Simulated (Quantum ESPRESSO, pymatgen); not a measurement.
# Which functional gets the lattice constants of ZrC right?

ZrC in the cubic space group Fm3̄m, with a = 4.700 Å, as measured (doi:10.1016/j.jssc.2012.04.047). The cell and the atoms were relaxed at zero pressure with three functionals in Quantum ESPRESSO.

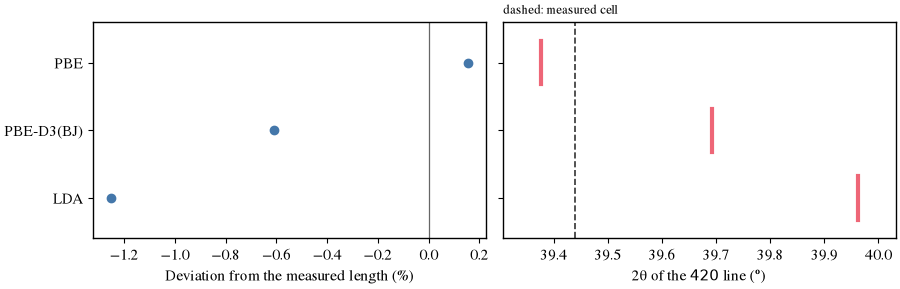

The volume deviates by −3.7 % with LDA, the smallest cell, to +0.5 % with PBE, the largest. The dispersion correction in PBE-D3(BJ) makes the cell's volume 2.3 % smaller than with PBE alone. In a powder pattern that matters: with Mo Kα₁ radiation (0.7093 Å) the (420) line stands at 39.44° for the measured cell and between 39.38° and 39.96° for the computed ones, a smaller cell giving the larger angle. The computed cells leave out thermal expansion and zero-point motion, which usually make a real cell slightly larger; it was measured at 298 K.

| functional | a (Å) | volume (%) |
| --- | --- | --- |
| measured | 4.700 |  |
| LDA | 4.642 | −3.7 |
| PBE-D3(BJ) | 4.672 | −1.8 |
| PBE | 4.708 | +0.5 |

Wall times of the underlying runs (ZrC), on shared hosts:

| program | run | level | atoms | k-mesh | cutoff | hardware | wall time |
| --- | --- | --- | --- | --- | --- | --- | --- |
| pymatgen | X-ray powder pattern | – | – | – | – | 4 threads of Arm Neoverse V1 | 2.5 s |
| Quantum ESPRESSO's pw.x | cell relaxation | PBE | 2 | 12×12×12 | 544.2 eV | 4 MPI ranks of Arm Neoverse V2 | 8.1 s |
| Quantum ESPRESSO's pw.x | cell relaxation | LDA | 2 | 12×12×12 | 544.2 eV | 4 MPI ranks of Arm Neoverse V2 | 8.7 s |
| Quantum ESPRESSO's pw.x | cell relaxation | PBE-D3(BJ) | 2 | 12×12×12 | 544.2 eV | 4 MPI ranks of Arm Neoverse V2 | 8.5 s |

[This study's Quantum ESPRESSO runs used version 7.5.]
